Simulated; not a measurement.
## A convergence test on ReS2 (P-1): k mesh of the hybrid

How far can the k mesh of the hybrid be lowered for the gap of ReS2 (P-1)?

Program: the unnamed code. Level of theory: DFT, HSE06, plane waves, PAW. Results are calculated unless marked as measured.

## 1. Set-up

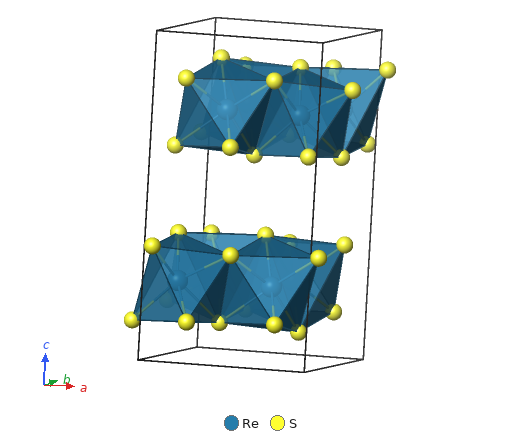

Start, viewed slightly off an axis; rhenium blue, sulfur yellow. Some periodic images of atoms are drawn too.

The structure was relaxed with LDA. The runs that relaxed it are not among those shown. Spin-orbit coupling is left out unless a step names it. The default PAW set here is soft_2. Its files were made with PBE.

## 2. k mesh of the hybrid: 2×2×1

The input, input.yaml:

```yaml
crystal:
  lattice:
    - [6.2989537799, -0.00646894, -0.0061714448]
    - [3.087508251, 5.6095758075, 0.0084334608]
    - [0.112720449, 3.3474939886, 12.0062539056]
  atoms:
    - { symbol: Re, position: [0.1875100997, 0.0651749851, 0.2459762644] }
    - { symbol: Re, position: [0.3124637612, 0.434739391, 0.2540115758] }
    - { symbol: Re, position: [0.761731171, 0.0364124181, 0.2487564653] }
    - { symbol: Re, position: [0.6875362388, 0.565260609, 0.7459884242] }
    - { symbol: Re, position: [0.8124899003, 0.9348250149, 0.7540237356] }
    - { symbol: Re, position: [0.2617566349, 0.5364951982, 0.7487693656] }
    - { symbol: Re, position: [0.7382433651, 0.4635048018, 0.2512306344] }
    - { symbol: Re, position: [0.238268829, 0.9635875819, 0.7512435347] }
    - { symbol: S, position: [0.9062849715, 0.7128833878, 0.1521538372] }
    - { symbol: S, position: [0.6014588571, 0.7791565756, 0.8796751717] }
    - { symbol: S, position: [0.3640402707, 0.7527491867, 0.1385837188] }
    - { symbol: S, position: [0.1446811686, 0.7217048739, 0.8943923913] }
    - { symbol: S, position: [0.3553470861, 0.7783724024, 0.6056207948] }
    - { symbol: S, position: [0.135933882, 0.7471647778, 0.3614074152] }
    - { symbol: S, position: [0.6359597293, 0.2472508133, 0.8614162812] }
    - { symbol: S, position: [0.864066118, 0.2528352222, 0.6385925848] }
    - { symbol: S, position: [0.101423838, 0.2790806017, 0.3796591661] }
    - { symbol: S, position: [0.5936918728, 0.787028944, 0.3478334048] }
    - { symbol: S, position: [0.0937150285, 0.2871166122, 0.8478461628] }
    - { symbol: S, position: [0.4063081272, 0.212971056, 0.6521665952] }
    - { symbol: S, position: [0.8553188314, 0.2782951261, 0.1056076087] }
    - { symbol: S, position: [0.6446529139, 0.2216275976, 0.3943792052] }
    - { symbol: S, position: [0.3985411429, 0.2208434244, 0.1203248283] }
    - { symbol: S, position: [0.898576162, 0.7209193983, 0.6203408339] }
kpoints:
  mp_grid: { grid: [2, 2, 1] }
  band_path:
    path:
      - [0.0, 0.0, 0.0]
      - [0.5, 0.0, 0.0]
      - [0.0, 0.0, -0.5]
      - [0.0, 0.5, 0.5]
      - [0.5, 0.5, 0.0]
      - [0.0, 0.5, 0.0]
      - [0.5, 0.5, 0.5]
      - [0.5, 0.0, -0.5]
      - [0.0, 0.25, -0.5]
    npoints: 1
hamiltonian:
  xc: hse06
scf:
  occupations: { method: fixed }
  n_extra_bands: 12
output:
  eigenvalues: true
  write_density: true
  write_potential: true
  elf: true
  volumetric_format: npy
```

Launch:

```
$ dft run input.yaml --threads 3 --pin off --max-ram 92160MiB --backend cuda --events-out ev --progress --plain --runs-dir out --devices 1 --max-vram 13GiB
```

Numbers of over 12 decimals in the logs are rounded to 6 here.

The log of the run:

```text
scf.n_extra_bands = 12 over 108 filled bands (N_el = 216.0): the run solves 120 bands
GPUs: using 1 of 1 available (devices: 1).
Engine: dft, x86_64-unknown-linux-gnu
Pseudopotentials: kind: paw
Pseudopotential: Re, paw, valence charge 15, recommended cutoff 420 eV (normal), Re.paw
Pseudopotential: S, paw, valence charge 6, recommended cutoff 420 eV (normal), S.paw
Functional definition: HSE06
  parameter a = 0.25
  parameter omega = 0.11/bohr
  exchange = pbe_x - a*pbe_x_sr(omega) + a*exact_x_sr(omega)
  correlation = pbe_c
davidson cushion auto → on  (no smearing: the cushion is to keep the highest requested band from converging to the state above it; pin scf.eigensolver.cushion to override)
concurrent solve slots: 2 of 3 are kept, ahead of what memory takes: no pass of the eigensolver takes more rounds on 2
device memory: the entry about to start is reckoned to put 4.0 GiB on a device that reports 55.9 GiB free (of which the cap on the GPU budget leaves the run 13.0 GiB)
GPU FFT provider: cuFFT
GPU libraries: cuBLAS 13.8.2, cuFFT 12.4.0, cuSOLVER 12.3.4
Crystal: 24 atoms, lattice volume = 424.237 Å³
Basis set: ecut = 420 eV, 8317 PW (Γ)
Bands: 120, of which v1, the nominal top of the filled ones, is band 108 counted from 1 (107 counted from 0)
Symmetry: 2 space group operations
Space group: P-1 (ITA 2), of the structure as read, at distance tolerance 7.5e-5 Å
k-points: 4
Non-local potential: Re, projectors of the file, l = 0: 3, l = 1: 2, l = 2: 2, l = 3: 1
Non-local potential: S, projectors of the file, l = 0: 2, l = 1: 2, l = 2: 2
PAW form: soft (Blöchl's): semilocal exchange-correlation on the pseudo side does not see the compensation charge
PAW frozen core: Re, regenerated for the run's functional, and the local potential with it (the file was generated under x = pbe(κ = 0.804, μ = 0.219515), c = pbe(β = 0.066725))
PAW frozen core: S, regenerated for the run's functional, and the local potential with it (the file was generated under x = pbe(κ = 0.804, μ = 0.219515), c = pbe(β = 0.066725))
PAW one-centre angular grid: Re, 590 points (default); XC on 64 Gauss nodes
PAW one-centre angular grid: S, 110 points (default); XC on 64 Gauss nodes
Initial density: superposition of atomic densities (neutral atoms: chi_scale 0, normalization atom), corrected by the library's trained network
Initial wavefunctions: pseudopotential atomic-orbital guess
GPU buffer pool allocated for 182250 grid points (all kernels)
GPU transforms: local potential and band sums: pruned to the plane-wave sphere, on 45×45×81
Functional: x = pbe(κ = 0.804, μ = 0.219515), c = pbe(β = 0.066725), warm-up for x = pbe(κ = 0.804, μ = 0.219515) + 0.25 (exact − pbe) at short range (hse, ω = 0.207870 Å⁻¹), c = pbe(β = 0.066725); HSE06 as pw.x's `hse` composes it (authors' and Libxc's form: `xc: wpbeh`)
SCF iter   1: F=—  HF=-101390.427777 eV  |F-HF|=—  |Δ(HF+E_count)|=         —  Δρ=8.78e-3  dr2=3.12e-1  ethr=1.77e-3  ⟨swp⟩=6.2  Hψ=2134  notcnv=0
preconditioner: auto → none  [insulator: Δε(μ)=1.236 eV  Ē_g=7.641 eV  n_scr=108 (ndim 8)  ℏωp=22.2 eV  f_vac=0.026]
SCF iter   2: F=—  HF=-101390.555859 eV  |F-HF|=—  |Δ(HF+E_count)|=   1.28e-1  Δρ=9.20e-3  dr2=1.00e0  ethr=1.44e-4  ⟨swp⟩=4.0  Hψ=1425  notcnv=0
SCF iter   3: F=—  HF=-101390.420632 eV  |F-HF|=—  |Δ(HF+E_count)|=   1.35e-1  Δρ=3.55e-3  dr2=6.94e-2  ethr=1.44e-4  ⟨swp⟩=4.0  Hψ=1309  notcnv=0
SCF iter   4: F=—  HF=-101390.440224 eV  |F-HF|=—  |Δ(HF+E_count)|=   1.96e-2  Δρ=3.75e-3  dr2=1.62e-1  ethr=3.21e-5  ⟨swp⟩=4.0  Hψ=1283  notcnv=0  recentre
iter 5 solved again at ethr=8.23e-7 eV; its pass at ethr=3.21e-5 eV (dr2=1.78e-3 eV) is discarded
SCF iter   5: F=—  HF=-101390.421662 eV  |F-HF|=—  |Δ(HF+E_count)|=   1.86e-2  Δρ=8.34e-4  dr2=1.94e-3  ethr=8.23e-7  ⟨swp⟩=3.0  Hψ=2388  notcnv=0
SCF iter   6: F=-101390.422318 eV  HF=-101390.422307 eV  |F-HF|=1.18e-5  |Δ(HF+E_count)|=   6.45e-4  Δρ=2.22e-4  dr2=1.09e-4  ethr=8.23e-7  ⟨swp⟩=3.0  Hψ=1067  notcnv=0
[...]
GPU buffer pool allocated for 182250 grid points (all kernels)
GPU transforms: local potential and band sums: pruned to the plane-wave sphere, on 45×45×81
Exchange kernel: α = 0.2500, screened, ω = 0.2079 Å⁻¹, Wigner–Seitz truncation, v(0) = 984.4017 eV·Å³, q-mesh 2×2×1, nearest image of the exchange supercell L = 12.46 Å, pair-density grid 30×30×54, without the augmentation charges, whose exchange is taken in its separable form by FFT convolution over the k-point mesh (sized by the pseudopotential files, 40×40×81 at the most), smooth part of the exact exchange by density-matrix convolution in up to 3.20 GiB of GPU memory as planned if the GPU has room (build and FFT work areas not counted)
Frozen-core exchange: fock
[...]
preconditioner: auto → none  [insulator: Δε(μ)=1.852 eV  Ē_g=8.890 eV  n_scr=108 (ndim 8)  ℏωp=22.2 eV  f_vac=0.030]
SCF iter   2: F=—  HF=-101408.612596 eV  |F-HF|=—  |Δ(HF+E_count)|=   1.11e-5  Δρ=4.93e-5  dr2=2.27e-5  ethr=2.34e-8  ⟨swp⟩=3.5  Hψ=1254  notcnv=0
SCF iter   3: F=—  HF=-101408.612659 eV  |F-HF|=—  |Δ(HF+E_count)|=   6.36e-5  Δρ=5.87e-5  dr2=3.27e-5  ethr=4.18e-9  ⟨swp⟩=5.5  Hψ=1476  notcnv=0
SCF iter   4: F=—  HF=-101408.612659 eV  |F-HF|=—  |Δ(HF+E_count)|=   1.21e-7  Δρ=5.49e-5  dr2=3.65e-5  ethr=4.18e-9  ⟨swp⟩=4.0  Hψ=1485  notcnv=0
SCF iter   5: F=—  HF=-101408.612655 eV  |F-HF|=—  |Δ(HF+E_count)|=   4.46e-6  Δρ=2.32e-5  dr2=8.06e-6  ethr=4.18e-9  ⟨swp⟩=3.0  Hψ=1120  notcnv=0
iter 6 solved again at ethr=2.38e-10 eV; its pass at ethr=2.80e-9 eV (dr2=5.14e-7 eV) is discarded
SCF iter   6: F=—  HF=-101408.612654 eV  |F-HF|=—  |Δ(HF+E_count)|=   8.42e-7  Δρ=6.73e-6  dr2=2.21e-6  ethr=2.38e-10  ⟨swp⟩=3.0  Hψ=2161  notcnv=0
SCF iter   7: F=—  HF=-101408.612663 eV  |F-HF|=—  |Δ(HF+E_count)|=   8.39e-6  Δρ=1.22e-5  dr2=6.94e-7  ethr=2.35e-10  ⟨swp⟩=6.5  Hψ=1541  notcnv=0
SCF iter   8: F=—  HF=-101408.612662 eV  |F-HF|=—  |Δ(HF+E_count)|=   1.17e-7  Δρ=4.30e-6  dr2=3.50e-7  ethr=2.35e-10  ⟨swp⟩=3.0  Hψ=1084  notcnv=0
SCF iter   9: F=—  HF=-101408.612664 eV  |F-HF|=—  |Δ(HF+E_count)|=   1.29e-6  Δρ=5.55e-6  dr2=1.35e-7  ethr=1.42e-11  ⟨swp⟩=7.0  Hψ=1792  notcnv=0  defer=12
SCF iter  10: F=-101408.612664 eV  HF=-101408.612664 eV  |F-HF|=1.52e-8  |Δ(HF+E_count)|=   1.73e-7  Δρ=2.43e-6  dr2=2.37e-8  ethr=1.42e-11  ⟨swp⟩=6.8  Hψ=1433  notcnv=0  defer=12
SCF 3 converged in 10 iterations: F = -101408.612664 eV  dr2 = 2.37e-8
hybrid outer 2: dexx = +1.133e-4 eV, tail = 3.29e-7 eV, Δε = 4.17e-3 eV (about 1.03e-4 eV left of the loop's levels)
the search or the solves at the SCF's close seem to have found levels that the self-consistency loop had missed (the run counts 1). By its estimate they hold under 1e-12 electrons; where the run keeps them, the occupations were computed again with them
device memory: the entry about to start is reckoned to put 2.1 GiB on a device that reports 54.1 GiB free (of which the cap on the GPU budget leaves the run 13.0 GiB)
NSCF: frozen V_eff on 9 k-points
hybrid SCF converged: 2 outer / 19 inner (+6 warm-up), last move |dexx| = 1.13e-4 eV, tail = 3.29e-7 eV
Stability not checked: this state was not tested for a lower state beside it, because the functional holds exact exchange (a hybrid, or Hartree-Fock), whose exchange loop this test does not read (fock_operator; see scf.lower_state_search)
Free energy (F): -101408.612667 eV
Frozen-core exchange: fock
Harris-Foulkes:  -101408.612667 eV  (|F-HF|=1.52e-8)
Internal energy: -101408.612667 eV  (E = F + TS)
E sigma→0 (E₀):  -101408.612667 eV
Fermi energy:    10.696830 eV
--- Per-component energies (eV) ---
  E_band       = -2105.066744
  E_kinetic    = 6053.025860
  E_local      = -18115.468425  (includes V_loc(G=0)·N_el)
  E_nonlocal   = 848.755020
  E_hartree    = 7267.444323
  E_xc         = -3803.478891
  E_vxc        = -3053.561420  (∫ρ·V_xc dr)
  E_exx        = -547.731134  (= α·E_x^exact, valence–valence)
  E_paw        = -79327.488287  (= ΣΔE_a)
  E_vpaw       = -1277.248516  (= ΣTr[D̂ρ^β])
  E_aug_tail   = -0.000554  (compensation charges beyond the density's cutoff)
  E_ewald      = -13761.263082
  E_core_change = -22.407498  (= ΣΔE_core)
  E_smearing   = -0.000000  (= −TS)
  E_closure    = -0.000000  (closes the sum)
  Σ components = -101408.612667   (vs F -101408.612667, Δ=-1.46e-11)
--- Band table (eV) ---
  k-point 0: bands = [... 104 lower, 10.2759, 10.3466, 10.3782, 10.6968, 12.5485, 12.7459, 13.3264, 13.3787, ... 8 higher]
  k-point 1: bands = [... 104 lower, 10.1292, 10.1293, 10.3523, 10.3524, 12.8908, 12.8909, 13.2816, 13.2816, ... 8 higher]
  k-point 2: bands = [... 104 lower, 9.9934, 9.9934, 10.1826, 10.1827, 12.9900, 12.9901, 13.2358, 13.2358, ... 8 higher]
  k-point 3: bands = [... 104 lower, 9.9833, 10.0573, 10.1088, 10.2118, 12.8583, 12.9689, 13.0530, 13.0699, ... 8 higher]
```

It took 42 s on 1 × NVIDIA H100 80GB HBM3 (shared by 6 runs) with 3 threads of AMD EPYC 7R13 (Zen 3), shared host; peak memory 1.6 GiB.

Reading the cycles: dr2 is the Hartree energy of the density residual (eV), the measure of convergence; HF is the Harris–Foulkes estimate of the energy, which meets the free energy F at convergence.

Numbers from this step:

```yaml
gap: 1.852 eV
valence_top_at: Γ
conduction_bottom_at: Γ
least_direct_gap: 1.852 eV
exact_exchange_fraction: 0.25
```

The gap is direct, at Γ.

## 3. k mesh of the hybrid: 2×2×2

input.yaml: that of step 2 with these lines changed.

```diff
@@ -31,3 +31,3 @@
 kpoints:
-  mp_grid: { grid: [2, 2, 1] }
+  mp_grid: { grid: [2, 2, 2] }
   band_path:
@@ -51,5 +51 @@
   eigenvalues: true
-  write_density: true
-  write_potential: true
-  elf: true
-  volumetric_format: npy
```

The log of the run:

```text
[...]
GPUs: using 1 of 1 available (devices: 1).
[...]
GPU FFT provider: cuFFT
GPU libraries: cuBLAS 13.8.2, cuFFT 12.4.0, cuSOLVER 12.3.4
Crystal: 24 atoms, lattice volume = 424.237 Å³
Basis set: ecut = 420 eV, 8317 PW (Γ)
Bands: 120, of which v1, the nominal top of the filled ones, is band 108 counted from 1 (107 counted from 0)
[... 1 set-up line as in the run before ...]
[...]
k-points: 8
[...]
Fermi energy:    10.697716 eV
[...]
--- Band table (eV; the first three rows and the last of 8) ---
  k-point 0: bands = [... 104 lower, 10.2766, 10.3466, 10.3781, 10.6977, 12.5483, 12.7476, 13.3261, 13.3788, ... 8 higher]
  k-point 1: bands = [... 104 lower, 10.2388, 10.2388, 10.6238, 10.6240, 12.6469, 12.6470, 13.3564, 13.3564, ... 8 higher]
  k-point 2: bands = [... 104 lower, 10.1300, 10.1301, 10.3525, 10.3525, 12.8912, 12.8912, 13.2815, 13.2815, ... 8 higher]
  k-point 7: bands = [... 104 lower, 10.0075, 10.0076, 10.1315, 10.1316, 12.8781, 12.8782, 13.0943, 13.0944, ... 8 higher]
[key lines of the parts left out:]
Free energy (F): -101408.609675 eV
```

The job ended after 86 s (1 × NVIDIA H100 80GB HBM3 (shared by 6 runs) with 3 threads; peak memory 1.9 GiB; 2.9 min of CPU time).

Numbers from this step:

| Item | Value |
| --- | --- |
| gap | 1.851 eV |
| valence top at | Γ |
| conduction bottom at | Γ |
| least direct gap | 1.851 eV |

The gap is 1.851 eV, −0.001 eV from the run before at this level.

## 4. The series

Differences are against the last row; a negative gap means that bands overlap, and a run with a band path holds that path's time. Times are wall times on 1 × NVIDIA H100 80GB HBM3 (shared by 6 runs) with 3 threads of AMD EPYC 7R13 (Zen 3), shared host, good to a factor of about two.

| k mesh of the hybrid | gap (eV) | direct gap (eV) | gap error (eV) | energy error (meV/atom) | irreducible k | time |
| --- | --- | --- | --- | --- | --- | --- |
| 2×2×1 | 1.852 | 1.852 | +0.001 | −0.1 | 4 | 42 s |
| 2×2×2 | 1.851 | 1.851 | +0.000 | +0.0 | 8 | 86 s |

## 5. Summary of results

| Quantity | Value |
| --- | --- |
| 2×2×1 | 1.852 eV |
| 2×2×2 | 1.851 eV |

What this shows: The gap holds to 0.02 eV from 2×2×1 on, the cheapest setting tried. At 2×2×1 the gap is off by +0.001 eV and the energy by +0 meV/atom. The gap is read over the mesh and added points near the edges, so meshes differ mainly through the density and, for a hybrid, the exchange operator. The runs have no spin polarisation. For a closed low-spin shell that is the natural state; where a d or f shell is open it is a constraint, and the gap is then not the crystal's own.

[Paths, hosts, dates, memory and timing lines, banners, echoed tables and standing remarks are left out of the program output.]

[Logs are printed without paths, hosts, clocks, repeated set-up lines and the standing remarks that a program may print on its own settings, such as how far it seeks lower states.]

[Runs of the session that timed out or met a known fault of the program may be left out.]

[Cells called generated may have been cut or substituted from an entry of the Crystallography Open Database or the Materials Project.]

[Hosts, paths, dates, database ids (printed as entryN), source tags and the programs' standing remarks are cut or masked in the printed files.]
